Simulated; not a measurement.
# H₂Cl (doublet): PBE, revPBE, r2SCAN, PBE0, B3LYP, BHLYP over a scan of the distance H1–H2 along a hydrogen transfer, 6-31G, part 2 of 3

Gaussian basis; 6-31G, all electrons in the functionals. Earlier steps stand in the parts before.

## 14. r2SCAN, 0.835 Å

The input, in.yaml:

```yaml
crystal:
  periodic: [false, false, false]
  atoms:
    - {symbol: H, position_ang: [0.000000, 0.000000, -1.082000]}
    - {symbol: H, position_ang: [0.000000, 0.000000, -0.247000]}
    - {symbol: Cl, position_ang: [0.000000, 0.000000, 1.329000]}
basis:
  gaussian: {orbitals: 6-31G}
magnetization: {spin_polarized: true, initial_magnetization: 1}
hamiltonian: {xc: {name: r2SCAN}}
output: {forces: true}
```

Launch:

```bash
dft run in.yaml --threads 1 --pin off --events-out ev --progress --plain --max-ram 2393MiB
```

Standard output:

```text
Functional definition: r2SCAN
  name "r2SCAN"
  cite "Furness, Kaplan, Ning, Perdew & Sun, J. Phys. Chem. Lett. 11, 8208 (2020) doi:10.1021/acs.jpclett.0c02405"
  cite "Furness, Kaplan, Ning, Perdew & Sun, J. Phys. Chem. Lett. 11, 9248 (2020) doi:10.1021/acs.jpclett.0c03077"
  parent r2scan
  parameter k0 = 0.174
  parameter k1 = 0.065
  parameter a1 = 4.9479
  exchange = r2scan_x(k0 = k0, k1 = k1, a1 = a1)
  correlation = r2scan_c
204 factors; integrals over basis functions are off by at most 8.9e-4 eV
mean field evaluation 1: about -12550.9158 eV, gradient 3.7e0 eV
mean field evaluation 2: about -12550.9794 eV, gradient 3.0e0 eV
mean field evaluation 4: about -12551.0419 eV, gradient 1.8e-1 eV
mean field evaluation 8: about -12551.0404 eV, gradient 4.8e-3 eV
mean field evaluation 16: about -12550.0641 eV, gradient 6.6e0 eV
mean field -12551.04044869 eV, -461.2422290886 hartree, gradient 2.2e-5 eV, S^2 0.756842; 1 other end points of the search recorded, 0 dependent functions left out
the calculation of the forces begins
reference -12551.04045410 eV, -461.2422292876 hartree; 10, 9 occupied and 7, 8 virtual orbitals, 204 factors
Total energy: -12551.04045410 eV, -461.2422292876 hartree
Atom 0 at     0.000000     0.000000    -1.082000 Å, force     0.000000     0.000000    -0.166928 eV/Å
Atom 1 at     0.000000     0.000000    -0.247000 Å, force    -0.000000    -0.000000    -0.782469 eV/Å
Atom 2 at     0.000000     0.000000     1.329000 Å, force     0.000000     0.000000     0.949396 eV/Å
Dipole moment:    -0.000000     0.000000    -0.355313 e Å
```

Run time: 1.1 s. Hardware: 1 thread of Arm Neoverse V1, shared host.

From the report: ⟨S²⟩ of the determinant 0.757 (pure doublet: 0.75).

From 0.745 Å: +0.012 eV.

## 15. r2SCAN, 0.880 Å

The input, in.yaml:

```yaml
crystal:
  periodic: [false, false, false]
  atoms:
    - {symbol: H, position_ang: [0.000000, 0.000000, -1.097000]}
    - {symbol: H, position_ang: [0.000000, 0.000000, -0.217000]}
    - {symbol: Cl, position_ang: [0.000000, 0.000000, 1.314000]}
basis:
  gaussian: {orbitals: 6-31G}
magnetization: {spin_polarized: true, initial_magnetization: 1}
hamiltonian: {xc: {name: r2SCAN}}
```

Launched as before.

Standard output, shortened:

```text
Functional definition: r2SCAN
  name "r2SCAN"
  cite "Furness, Kaplan, Ning, Perdew & Sun, J. Phys. Chem. Lett. 11, 8208 (2020) doi:10.1021/acs.jpclett.0c02405"
  cite "Furness, Kaplan, Ning, Perdew & Sun, J. Phys. Chem. Lett. 11, 9248 (2020) doi:10.1021/acs.jpclett.0c03077"
  parent r2scan
[...]
204 factors; integrals over basis functions are off by at most 8.1e-4 eV
[...]
mean field -12550.99806317 eV, -461.2406714493 hartree, gradient 1.9e-5 eV, S^2 0.757610; 0 other end points of the search recorded, 0 dependent functions left out
reference -12550.99806856 eV, -461.2406716477 hartree; 10, 9 occupied and 7, 8 virtual orbitals, 204 factors
Total energy: -12550.99806856 eV, -461.2406716477 hartree
```

Run time: 0.96 s. Hardware: 1 thread of Arm Neoverse V1, shared host.

From the report: ⟨S²⟩ of the determinant 0.758 (pure doublet: 0.75).

From 0.745 Å: +0.055 eV.

## 16. r2SCAN, 0.926 Å

The input, in.yaml:

```yaml
crystal:
  periodic: [false, false, false]
  atoms:
    - {symbol: H, position_ang: [0.000000, 0.000000, -1.112333]}
    - {symbol: H, position_ang: [0.000000, 0.000000, -0.186333]}
    - {symbol: Cl, position_ang: [0.000000, 0.000000, 1.298667]}
basis:
  gaussian: {orbitals: 6-31G}
magnetization: {spin_polarized: true, initial_magnetization: 1}
hamiltonian: {xc: {name: r2SCAN}}
```

The command is unchanged.

Standard output, shortened:

```text
Functional definition: r2SCAN
  name "r2SCAN"
  cite "Furness, Kaplan, Ning, Perdew & Sun, J. Phys. Chem. Lett. 11, 8208 (2020) doi:10.1021/acs.jpclett.0c02405"
  cite "Furness, Kaplan, Ning, Perdew & Sun, J. Phys. Chem. Lett. 11, 9248 (2020) doi:10.1021/acs.jpclett.0c03077"
  parent r2scan
[...]
204 factors; integrals over basis functions are off by at most 7.3e-4 eV
[...]
mean field -12550.94615663 eV, -461.2387639194 hartree, gradient 8.5e-5 eV, S^2 0.757882; 0 other end points of the search recorded, 0 dependent functions left out
reference -12550.94616200 eV, -461.2387641168 hartree; 10, 9 occupied and 7, 8 virtual orbitals, 204 factors
Total energy: -12550.94616200 eV, -461.2387641168 hartree
```

Wall time 0.87 s (1 thread of Arm Neoverse V1, shared host).

From the report: ⟨S²⟩ of the determinant 0.758 (pure doublet: 0.75).

From 0.745 Å: +0.107 eV.

## 17. PBE0, 0.745 Å

The input, in.yaml:

```yaml
crystal:
  periodic: [false, false, false]
  atoms:
    - {symbol: H, position_ang: [0.000000, 0.000000, -1.052000]}
    - {symbol: H, position_ang: [0.000000, 0.000000, -0.307000]}
    - {symbol: Cl, position_ang: [0.000000, 0.000000, 1.359000]}
basis:
  gaussian: {orbitals: 6-31G}
magnetization: {spin_polarized: true, initial_magnetization: 1}
hamiltonian: {xc: {name: PBE0}}
output: {orbitals: {seedname: orbitals}}
```

Same command.

Standard output, shortened:

```text
Functional definition: PBE0
  name "PBE0"
  cite "Adamo & Barone, J. Chem. Phys. 110, 6158 (1999) doi:10.1063/1.478522"
  cite "Perdew, Burke & Ernzerhof, Phys. Rev. Lett. 77, 3865 (1996) doi:10.1103/PhysRevLett.77.3865"
  parent pbe
[...]
204 factors; integrals over basis functions are off by at most 1.1e-3 eV
[...]
mean field -12547.67835688 eV, -461.1186744937 hartree, gradient 1.2e-5 eV, S^2 0.754473; 1 other end points of the search recorded, 0 dependent functions left out
reference -12547.67836970 eV, -461.1186749645 hartree; 10, 9 occupied and 7, 8 virtual orbitals, 204 factors
Total energy: -12547.67836970 eV, -461.1186749645 hartree
```

Wall time 0.36 s (1 thread of Arm Neoverse V1, shared host).

From the report: ⟨S²⟩ of the determinant 0.754 (pure doublet: 0.75).

## 18. PBE0, 0.790 Å

The input, in.yaml:

```yaml
crystal:
  periodic: [false, false, false]
  atoms:
    - {symbol: H, position_ang: [0.000000, 0.000000, -1.067000]}
    - {symbol: H, position_ang: [0.000000, 0.000000, -0.277000]}
    - {symbol: Cl, position_ang: [0.000000, 0.000000, 1.344000]}
basis:
  gaussian: {orbitals: 6-31G}
magnetization: {spin_polarized: true, initial_magnetization: 1}
hamiltonian: {xc: {name: PBE0}}
output: {forces: true, orbitals: {seedname: orbitals}}
```

The command is unchanged.

Standard output:

```text
Functional definition: PBE0
  name "PBE0"
  cite "Adamo & Barone, J. Chem. Phys. 110, 6158 (1999) doi:10.1063/1.478522"
  cite "Perdew, Burke & Ernzerhof, Phys. Rev. Lett. 77, 3865 (1996) doi:10.1103/PhysRevLett.77.3865"
  parent pbe
  parameter a = 0.25
  parameter kappa = 0.804
  parameter beta = 0.06672455060314922
  exchange = (1 - a)*pbe_x(kappa = kappa, mu = beta*pi^2/3) + a*exact_x
  correlation = pbe_c(beta = beta)
204 factors; integrals over basis functions are off by at most 9.8e-4 eV
mean field evaluation 1: about -12547.5585 eV, gradient 3.8e0 eV
mean field evaluation 2: about -12547.6203 eV, gradient 3.0e0 eV
mean field evaluation 4: about -12547.6827 eV, gradient 8.6e-2 eV
mean field evaluation 8: about -12547.6810 eV, gradient 9.8e-4 eV
mean field evaluation 16: about -12547.6810 eV, gradient 1.6e-5 eV
mean field -12547.68104821 eV, -461.1187733979 hartree, gradient 1.6e-5 eV, S^2 0.755769; 1 other end points of the search recorded, 0 dependent functions left out
the calculation of the forces begins
reference -12547.68106125 eV, -461.1187738773 hartree; 10, 9 occupied and 7, 8 virtual orbitals, 204 factors
Total energy: -12547.68106125 eV, -461.1187738773 hartree
Atom 0 at     0.000000     0.000000    -1.067000 Å, force     0.000000    -0.000000    -0.647463 eV/Å
Atom 1 at     0.000000     0.000000    -0.277000 Å, force    -0.000000    -0.000000    -0.414419 eV/Å
Atom 2 at     0.000000     0.000000     1.344000 Å, force     0.000000     0.000000     1.061883 eV/Å
Dipole moment:    -0.000000     0.000000    -0.313362 e Å
```

It took 0.45 s on 1 thread of Arm Neoverse V1, shared host.

From the report: ⟨S²⟩ of the determinant 0.756 (pure doublet: 0.75).

From 0.745 Å: -0.003 eV.

## 19. PBE0, 0.835 Å

The input, in.yaml:

```yaml
crystal:
  periodic: [false, false, false]
  atoms:
    - {symbol: H, position_ang: [0.000000, 0.000000, -1.082000]}
    - {symbol: H, position_ang: [0.000000, 0.000000, -0.247000]}
    - {symbol: Cl, position_ang: [0.000000, 0.000000, 1.329000]}
basis:
  gaussian: {orbitals: 6-31G}
magnetization: {spin_polarized: true, initial_magnetization: 1}
hamiltonian: {xc: {name: PBE0}}
output: {forces: true, orbitals: {seedname: orbitals}}
```

Same command.

Standard output:

```text
Functional definition: PBE0
  name "PBE0"
  cite "Adamo & Barone, J. Chem. Phys. 110, 6158 (1999) doi:10.1063/1.478522"
  cite "Perdew, Burke & Ernzerhof, Phys. Rev. Lett. 77, 3865 (1996) doi:10.1103/PhysRevLett.77.3865"
  parent pbe
  parameter a = 0.25
  parameter kappa = 0.804
  parameter beta = 0.06672455060314922
  exchange = (1 - a)*pbe_x(kappa = kappa, mu = beta*pi^2/3) + a*exact_x
  correlation = pbe_c(beta = beta)
204 factors; integrals over basis functions are off by at most 8.9e-4 eV
mean field evaluation 1: about -12547.4828 eV, gradient 4.4e0 eV
mean field evaluation 2: about -12547.5504 eV, gradient 3.8e0 eV
mean field evaluation 4: about -12547.6489 eV, gradient 1.1e-1 eV
mean field evaluation 8: about -12547.6475 eV, gradient 1.1e-3 eV
mean field evaluation 16: about -12547.6475 eV, gradient 1.6e-5 eV
mean field -12547.64751005 eV, -461.1175408933 hartree, gradient 1.6e-5 eV, S^2 0.757091; 1 other end points of the search recorded, 0 dependent functions left out
the calculation of the forces begins
reference -12547.64752341 eV, -461.1175413845 hartree; 10, 9 occupied and 7, 8 virtual orbitals, 204 factors
Total energy: -12547.64752341 eV, -461.1175413845 hartree
Atom 0 at     0.000000     0.000000    -1.082000 Å, force     0.000000     0.000000    -0.014640 eV/Å
Atom 1 at     0.000000     0.000000    -0.247000 Å, force    -0.000000    -0.000000    -1.014053 eV/Å
Atom 2 at     0.000000     0.000000     1.329000 Å, force     0.000000     0.000000     1.028693 eV/Å
Dipole moment:    -0.000000     0.000000    -0.339259 e Å
```

It took 0.45 s on 1 thread of Arm Neoverse V1, shared host.

From the report: ⟨S²⟩ of the determinant 0.757 (pure doublet: 0.75).

From 0.745 Å: +0.031 eV.

## 20. PBE0, 0.880 Å

The input, in.yaml:

```yaml
crystal:
  periodic: [false, false, false]
  atoms:
    - {symbol: H, position_ang: [0.000000, 0.000000, -1.097000]}
    - {symbol: H, position_ang: [0.000000, 0.000000, -0.217000]}
    - {symbol: Cl, position_ang: [0.000000, 0.000000, 1.314000]}
basis:
  gaussian: {orbitals: 6-31G}
magnetization: {spin_polarized: true, initial_magnetization: 1}
hamiltonian: {xc: {name: PBE0}}
output: {orbitals: {seedname: orbitals}}
```

Launched as before.

Standard output, shortened:

```text
Functional definition: PBE0
  name "PBE0"
  cite "Adamo & Barone, J. Chem. Phys. 110, 6158 (1999) doi:10.1063/1.478522"
  cite "Perdew, Burke & Ernzerhof, Phys. Rev. Lett. 77, 3865 (1996) doi:10.1103/PhysRevLett.77.3865"
  parent pbe
[...]
204 factors; integrals over basis functions are off by at most 8.1e-4 eV
[...]
mean field -12547.59451818 eV, -461.1155934780 hartree, gradient 1.4e-5 eV, S^2 0.758181; 1 other end points of the search recorded, 0 dependent functions left out
reference -12547.59453195 eV, -461.1155939840 hartree; 10, 9 occupied and 7, 8 virtual orbitals, 204 factors
Total energy: -12547.59453195 eV, -461.1155939840 hartree
```

Wall time 0.36 s (1 thread of Arm Neoverse V1, shared host).

From the report: ⟨S²⟩ of the determinant 0.758 (pure doublet: 0.75).

From 0.745 Å: +0.084 eV.

## 21. PBE0, 0.926 Å

The input, in.yaml:

```yaml
crystal:
  periodic: [false, false, false]
  atoms:
    - {symbol: H, position_ang: [0.000000, 0.000000, -1.112333]}
    - {symbol: H, position_ang: [0.000000, 0.000000, -0.186333]}
    - {symbol: Cl, position_ang: [0.000000, 0.000000, 1.298667]}
basis:
  gaussian: {orbitals: 6-31G}
magnetization: {spin_polarized: true, initial_magnetization: 1}
hamiltonian: {xc: {name: PBE0}}
output: {orbitals: {seedname: orbitals}}
```

Launched as before.

Standard output, shortened:

```text
Functional definition: PBE0
  name "PBE0"
  cite "Adamo & Barone, J. Chem. Phys. 110, 6158 (1999) doi:10.1063/1.478522"
  cite "Perdew, Burke & Ernzerhof, Phys. Rev. Lett. 77, 3865 (1996) doi:10.1103/PhysRevLett.77.3865"
  parent pbe
[...]
204 factors; integrals over basis functions are off by at most 7.3e-4 eV
[...]
mean field -12547.53224099 eV, -461.1133048335 hartree, gradient 9.6e-6 eV, S^2 0.758751; 0 other end points of the search recorded, 0 dependent functions left out
reference -12547.53225523 eV, -461.1133053567 hartree; 10, 9 occupied and 7, 8 virtual orbitals, 204 factors
Total energy: -12547.53225523 eV, -461.1133053567 hartree
```

Run time: 0.36 s. Hardware: 1 thread of Arm Neoverse V1, shared host.

From the report: ⟨S²⟩ of the determinant 0.759 (pure doublet: 0.75).

From 0.745 Å: +0.146 eV.

The fields below are evaluated on a grid from the run's orbitals.

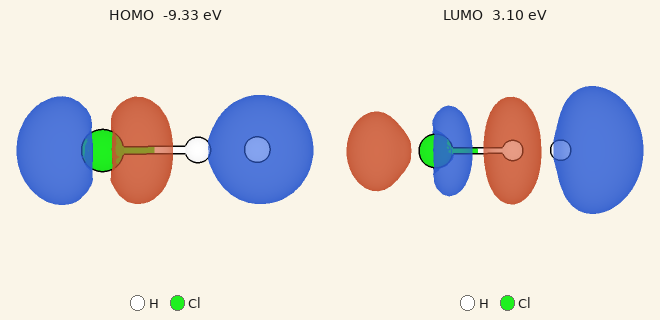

Frontier orbitals at PBE0/6-31G (alpha spin); each surface holds 70 % of the orbital's density, blue and red mark the sign.

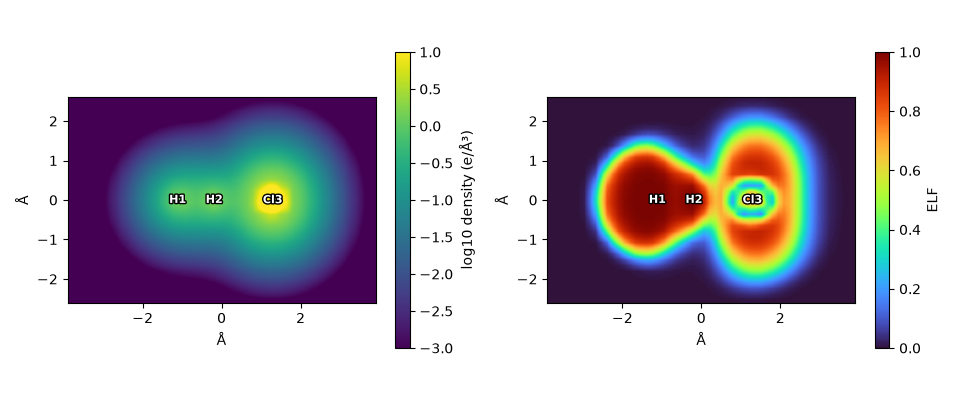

Density (left) and ELF (right) in a plane through or near 3 of the atoms.

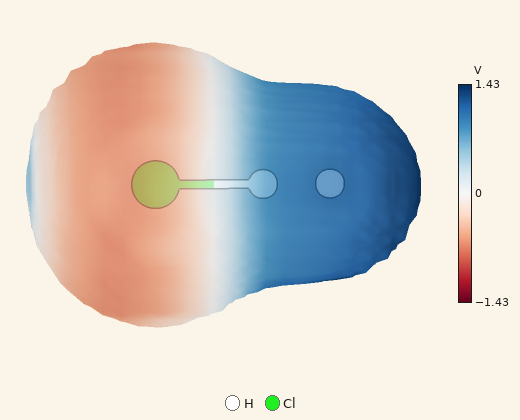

The potential that a unit positive charge feels on the 0.002 e/bohr³ surface, from -0.66 V near Cl3 to 1.43 V near H1.

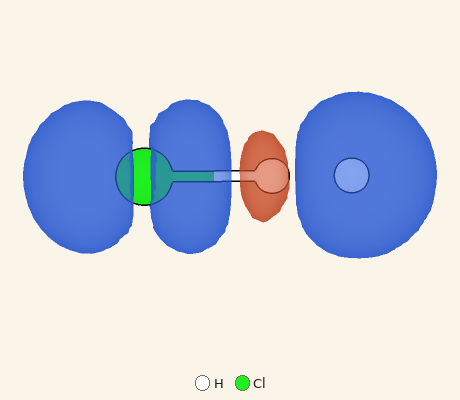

Spin density at ±0.03 e/Å³ (alpha excess blue, beta excess red).

## 22. B3LYP, 0.745 Å

The input, in.yaml:

```yaml
crystal:
  periodic: [false, false, false]
  atoms:
    - {symbol: H, position_ang: [0.000000, 0.000000, -1.052000]}
    - {symbol: H, position_ang: [0.000000, 0.000000, -0.307000]}
    - {symbol: Cl, position_ang: [0.000000, 0.000000, 1.359000]}
basis:
  gaussian: {orbitals: 6-31G}
magnetization: {spin_polarized: true, initial_magnetization: 1}
hamiltonian: {xc: {name: B3LYP}}
```

Launched as before.

Standard output, shortened:

```text
Functional definition: B3LYP
  name "B3LYP"
  cite "Stephens, Devlin, Chabalowski & Frisch, J. Phys. Chem. 98, 11623 (1994) doi:10.1021/j100096a001"
  cite "Becke, Phys. Rev. A 38, 3098 (1988) doi:10.1103/PhysRevA.38.3098"
  cite "Lee, Yang & Parr, Phys. Rev. B 37, 785 (1988) doi:10.1103/PhysRevB.37.785"
  cite "Vosko, Wilk & Nusair, Can. J. Phys. 58, 1200 (1980) doi:10.1139/p80-159"
[...]
204 factors; integrals over basis functions are off by at most 1.1e-3 eV
[...]
mean field -12552.51512988 eV, -461.2964226227 hartree, gradient 2.7e-5 eV, S^2 0.753668; 1 other end points of the search recorded, 0 dependent functions left out
reference -12552.51527470 eV, -461.2964279447 hartree; 10, 9 occupied and 7, 8 virtual orbitals, 204 factors
Total energy: -12552.51527470 eV, -461.2964279447 hartree
```

It took 0.48 s on 1 thread of Arm Neoverse V1, shared host.

From the report: ⟨S²⟩ of the determinant 0.754 (pure doublet: 0.75).

## 23. B3LYP, 0.790 Å

The input, in.yaml:

```yaml
crystal:
  periodic: [false, false, false]
  atoms:
    - {symbol: H, position_ang: [0.000000, 0.000000, -1.067000]}
    - {symbol: H, position_ang: [0.000000, 0.000000, -0.277000]}
    - {symbol: Cl, position_ang: [0.000000, 0.000000, 1.344000]}
basis:
  gaussian: {orbitals: 6-31G}
magnetization: {spin_polarized: true, initial_magnetization: 1}
hamiltonian: {xc: {name: B3LYP}}
```

Launched as before.

Standard output, shortened:

```text
Functional definition: B3LYP
  name "B3LYP"
  cite "Stephens, Devlin, Chabalowski & Frisch, J. Phys. Chem. 98, 11623 (1994) doi:10.1021/j100096a001"
  cite "Becke, Phys. Rev. A 38, 3098 (1988) doi:10.1103/PhysRevA.38.3098"
  cite "Lee, Yang & Parr, Phys. Rev. B 37, 785 (1988) doi:10.1103/PhysRevB.37.785"
  cite "Vosko, Wilk & Nusair, Can. J. Phys. 58, 1200 (1980) doi:10.1139/p80-159"
[...]
204 factors; integrals over basis functions are off by at most 9.8e-4 eV
[...]
mean field -12552.50888418 eV, -461.2961930975 hartree, gradient 3.2e-5 eV, S^2 0.754667; 1 other end points of the search recorded, 0 dependent functions left out
reference -12552.50903102 eV, -461.2961984937 hartree; 10, 9 occupied and 7, 8 virtual orbitals, 204 factors
Total energy: -12552.50903102 eV, -461.2961984937 hartree
```

It took 0.48 s on 1 thread of Arm Neoverse V1, shared host.

From the report: ⟨S²⟩ of the determinant 0.755 (pure doublet: 0.75).

From 0.745 Å: +0.006 eV.

## 24. B3LYP, 0.835 Å

The input, in.yaml:

```yaml
crystal:
  periodic: [false, false, false]
  atoms:
    - {symbol: H, position_ang: [0.000000, 0.000000, -1.082000]}
    - {symbol: H, position_ang: [0.000000, 0.000000, -0.247000]}
    - {symbol: Cl, position_ang: [0.000000, 0.000000, 1.329000]}
basis:
  gaussian: {orbitals: 6-31G}
magnetization: {spin_polarized: true, initial_magnetization: 1}
hamiltonian: {xc: {name: B3LYP}}
```

Launched as before.

Standard output, shortened:

```text
Functional definition: B3LYP
  name "B3LYP"
  cite "Stephens, Devlin, Chabalowski & Frisch, J. Phys. Chem. 98, 11623 (1994) doi:10.1021/j100096a001"
  cite "Becke, Phys. Rev. A 38, 3098 (1988) doi:10.1103/PhysRevA.38.3098"
  cite "Lee, Yang & Parr, Phys. Rev. B 37, 785 (1988) doi:10.1103/PhysRevB.37.785"
  cite "Vosko, Wilk & Nusair, Can. J. Phys. 58, 1200 (1980) doi:10.1139/p80-159"
[...]
204 factors; integrals over basis functions are off by at most 8.9e-4 eV
[...]
mean field -12552.46525823 eV, -461.2945898735 hartree, gradient 1.4e-5 eV, S^2 0.755676; 1 other end points of the search recorded, 0 dependent functions left out
reference -12552.46540759 eV, -461.2945953623 hartree; 10, 9 occupied and 7, 8 virtual orbitals, 204 factors
Total energy: -12552.46540759 eV, -461.2945953623 hartree
```

Run time: 0.39 s. Hardware: 1 thread of Arm Neoverse V1, shared host.

From the report: ⟨S²⟩ of the determinant 0.756 (pure doublet: 0.75).

From 0.745 Å: +0.050 eV.

[end of part 2 of 3]
